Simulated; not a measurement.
# PtSe$_{2}$ (slab): what the fields show

Input file:

```
crystal:
  lattice:
    - [3.658, 0.0, 0.0]
    - [-1.829, 3.167920927, 0.0]
    - [0.0, 0.0, 31.121290378]
  atoms:
    - { symbol: Se, position: [0.6666666667, 0.3333333333, 0.4581797546] }
    - { symbol: Pt, position: [0.0, 0.0, 0.5] }
    - { symbol: Se, position: [0.3333333333, 0.6666666667, 0.5418202454] }
  periodic: [true, true, false]
basis:
  ecutwfc: 420
kpoints:
  mp_grid: { grid: [9, 9, 1] }
hamiltonian:
  xc: pbe
  pseudopotentials: { kind: paw, paw: { folder: soft_1 } }
  dispersion: d3bj
scf:
  occupations: { method: gaussian, width: 0.02 }
output:
  forces: true
  stress: true
  eigenvalues: true
  write_density: true
  write_potential: true
  elf: true
  volumetric_format: npy
```

Command:

```sh
dft run input.yaml --threads 1 --pin off --max-ram 3072MiB --backend cpu --events-out ev --progress --plain --runs-dir out
```

A point of a scan over the structure, not its minimum; not relaxed (largest force 0.6 eV/Å); PAW files of the earlier set (soft_1).

The calculation used DFT PBE+D3(BJ), scalar-relativistic, plane waves, PAW.

The density is the valence pseudo-density of a PAW calculation; it isn't the true density close to the nuclei.

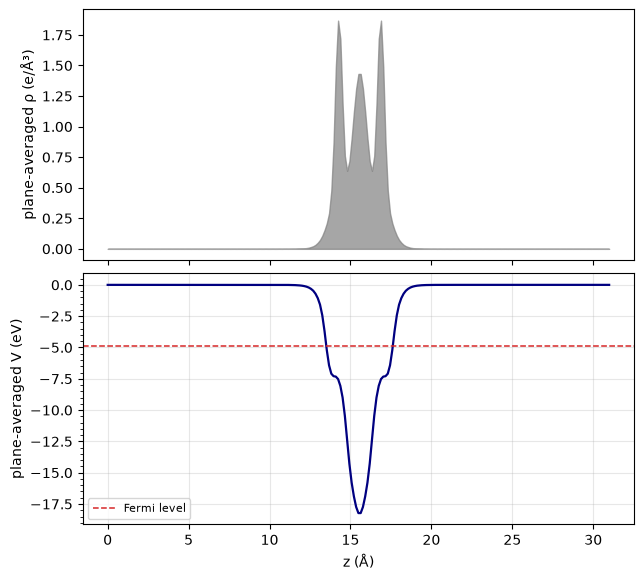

Figure 1. Plane average of the electrostatic potential energy of an electron and of the valence electron density across the slab.

**How far above the Fermi level of the calculation is the vacuum level?**

4.9 eV. The slab has a gap, so the Fermi level lies inside it and this isn't a work function in the metallic sense.

**What are the slab's thickness and the vacuum gap?**

The outermost nuclei are 2.6 Å apart, in 3 atomic planes; the vacuum between periodic images is 28.5 Å wide.

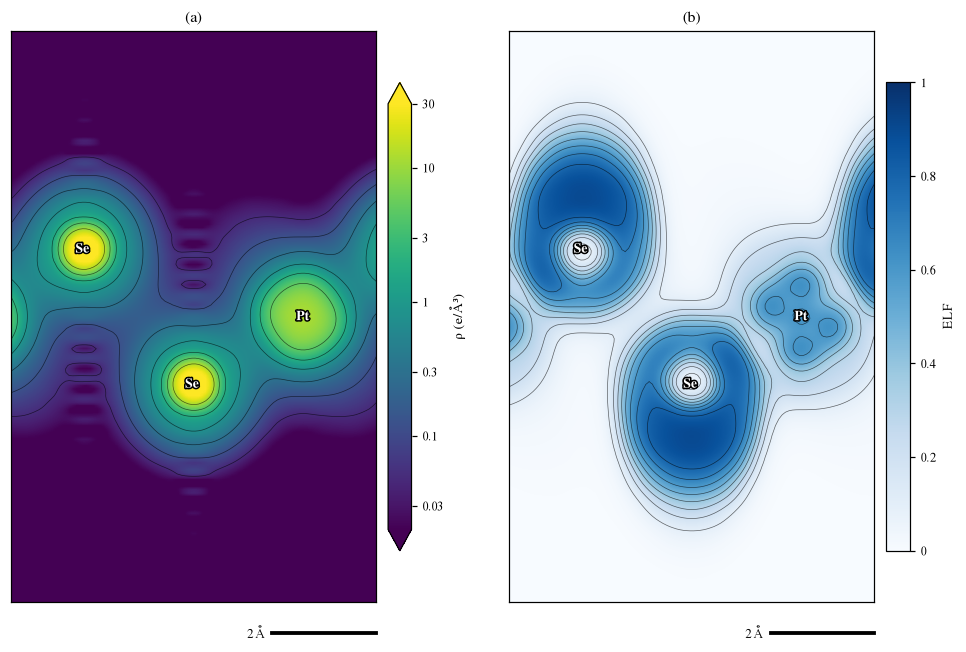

Figure 2. (a) valence charge density (pseudo); (b) electron localisation function on the (110) plane of the calculation cell, a cut from vacuum to vacuum.

**Read the bonding off the picture.**

Atoms in the plane: Se and Pt.
Pt–Se (2.48 Å): the density is about 0.61 e/Å³ at the midpoint; the ELF is about 0.50 at the midpoint.
The density dies away to nearly zero in the vacuum.
The features right at Pt lie inside the PAW spheres, where the map follows smoothed inner orbitals and isn't to be read closely.

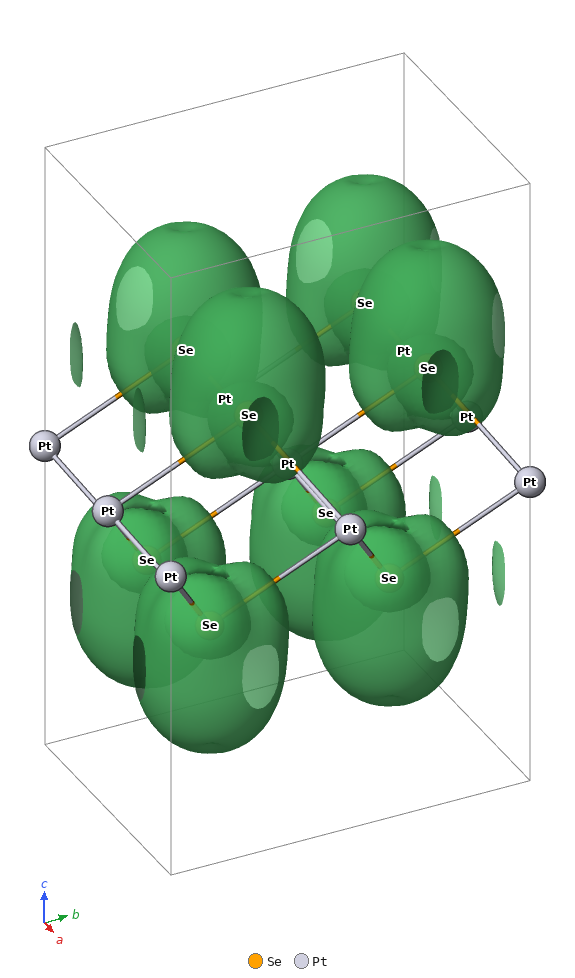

Figure 3. Isosurface of the ELF at 0.65 (green), seen slightly off an axis. Core shells and regions of very low density are left out. Sticks mark near contacts.

**Describe the localisation domains.**

The surface consists of two regions wrapped around Se (the valence shell of each), counted in one cell of 3 atoms. Counts are for one cell; the picture repeats the cell along the surface.

The PBE+D3(BJ) single point behind this (3 atoms in its input) took 13 s on one thread of Arm Neoverse V1, with a peak memory of 0.52 GiB. The host was shared, so the time is rough. The program was a development build.
